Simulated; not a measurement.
# Formation energy of Na_La in La₂O₃

Na on a La site (Na_La) in La₂O₃ (P3̄m1), in a supercell of 90 atoms, by PBEsol. Formation energies are given with chemical potentials of the pure elements. For La that is the La-rich limit. Other conditions shift all charge states alike, by an amount that depends on the compounds of Na too. The solid line is the lowest formation energy, dotted lines continue each charge state, and the slope is the charge.

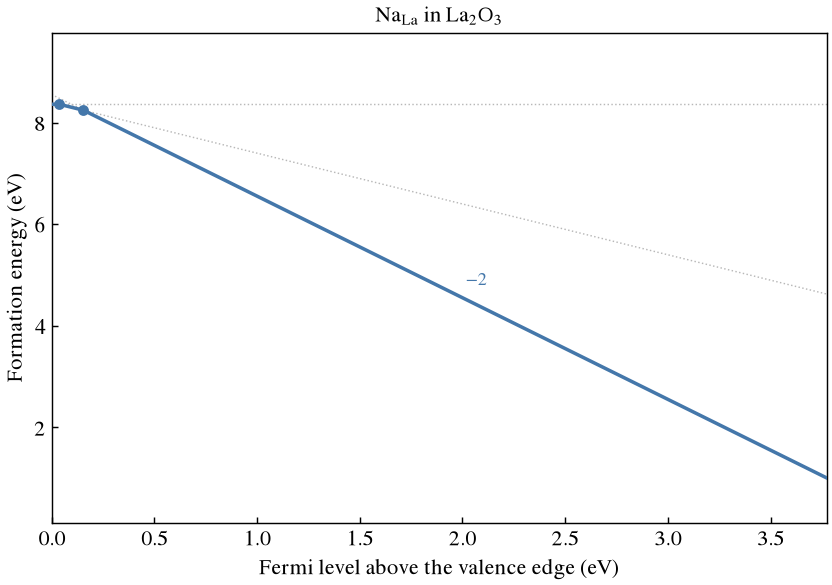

From the valence edge to the conduction edge the lowest charge state goes 0 → −1 → −2. The transition levels are ε(0/−1) = 0.04 eV and ε(−1/−2) = 0.15 eV above the valence edge. ε(0/−1) and ε(−1/−2) lie so close to a band edge that a cell of 90 atoms can't tell them from shallow levels. The range of −1 is narrower than the shift that the finite-size corrections give these levels, so it is uncertain.

```
charge state  formation energy at the valence edge (eV)  at the conduction edge (eV)
           0                                       8.36                         8.36
          −1                                       8.40                         4.63
          −2                                       8.55                         1.01
```

Charge states from 0 to −2 were run. The corrections for finite cell size reach 0.72 eV. The gap of 3.77 eV is that of PBEsol, which is as a rule too small; with a hybrid functional levels can move by an eV or more too. The chemical potential of Na is that of the pure element; where a compound with the host's elements holds it more firmly, the true limit is lower, which raises all these energies alike and leaves the levels alone.

Values given without a source come from calculations.

Wall times in the study that this comes from, which may hold more runs than are used here, all on 4 threads of Arm Neoverse V2, shared host:

| run | level | formula | atoms | charge | k-mesh | cutoff | runs | wall time |
| --- | --- | --- | --- | --- | --- | --- | --- | --- |
| relaxation of atoms | PBEsol | NaLa35O54 | 90 | -2 | 1×1×1 | 420 eV | 1 | 4.4 min |
| relaxation of atoms | PBEsol, spin-polarised | NaLa35O54 | 90 | -1 | 1×1×1 | 420 eV | 1 | 15 min |
| relaxation of atoms | PBEsol | NaLa35O54 | 90 | 0 | 1×1×1 | 420 eV | 1 | 8.6 min |
| relaxation of atoms | PBEsol, spin-polarised | NaLa35O54 | 90 | 0 | 1×1×1 | 420 eV | 1 | 24 min |
| relaxation of atoms | PBEsol | La2O3 | 90 | 0 | 1×1×1 | 420 eV | 1 | 48 s |
| SCF and bands | PBEsol | La2O3 | 5 | 0 | 8×8×5 | 420 eV | 2 | 4.4 s each |
| SCF, from a saved state | PBEsol | NaLa35O54 | 90 | -2 | 2×2×2 | 420 eV | 1 | 5.3 min |
| SCF, from a saved state | PBEsol | NaLa35O54 | 90 | 0 | 2×2×2 | 420 eV | 3 | 6 to 6.6 min each |
| SCF and fields at the nuclei, from a saved state | PBEsol, spin-polarised | NaLa35O54 | 90 | -1 | 2×2×2 | 420 eV | 1 | 17 min |
| SCF and fields at the nuclei, from a saved state | PBEsol, spin-polarised | NaLa35O54 | 90 | 0 | 2×2×2 | 420 eV | 1 | 19 min |
| SCF | PBEsol | La2O3 | 90 | 0 | 2×2×2 | 420 eV | 1 | 1.9 min |
| place-levels (post-processing) | PBEsol | NaLa35O54 | 90 | 0 | – | – | 1 | 0.44 s |

Each time is that of one step. Some steps read the files of earlier runs, which need not all be listed here.
